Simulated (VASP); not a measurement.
# Infrared lines of BN

BN (space group Fmm2, No. 42), a = 2.494 Å, b = 6.521 Å and c = 4.312 Å. Zone-centre modes computed with LDA in VASP (12 × 12 × 12 k-points), at the computed lattice constants. Each line is drawn with a width of 6 cm⁻¹, chosen for the plot; the lines are those of transverse modes, and the longitudinal ones of polar modes lie higher.

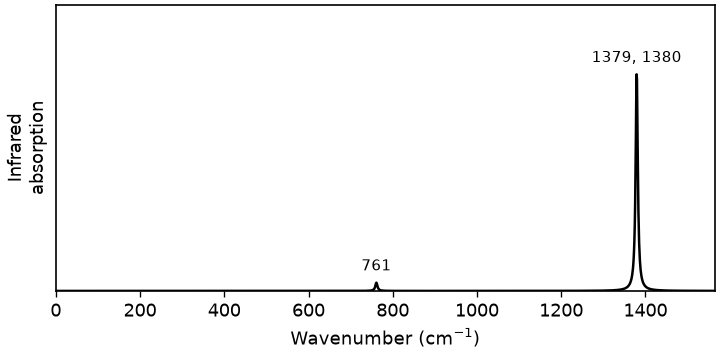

## Read from the plot

1. At which wavenumber is the strongest infrared line?
2. How many lines does the infrared spectrum show, counting those above 3 % of the strongest?

## Answers

1. 1379.5 cm⁻¹.
2. Three, although there are 3 optical modes at the zone centre.

This is not the usual form of BN, which has the space group P6₃/mmc.

Run time: 5.9 min on 2 MPI ranks of AMD EPYC 9R45 (Zen 5), shared host (VASP, DFPT phonons and dielectric response, LDA, BN, 2 atoms, k-mesh 12×12×12, cutoff 520 eV).
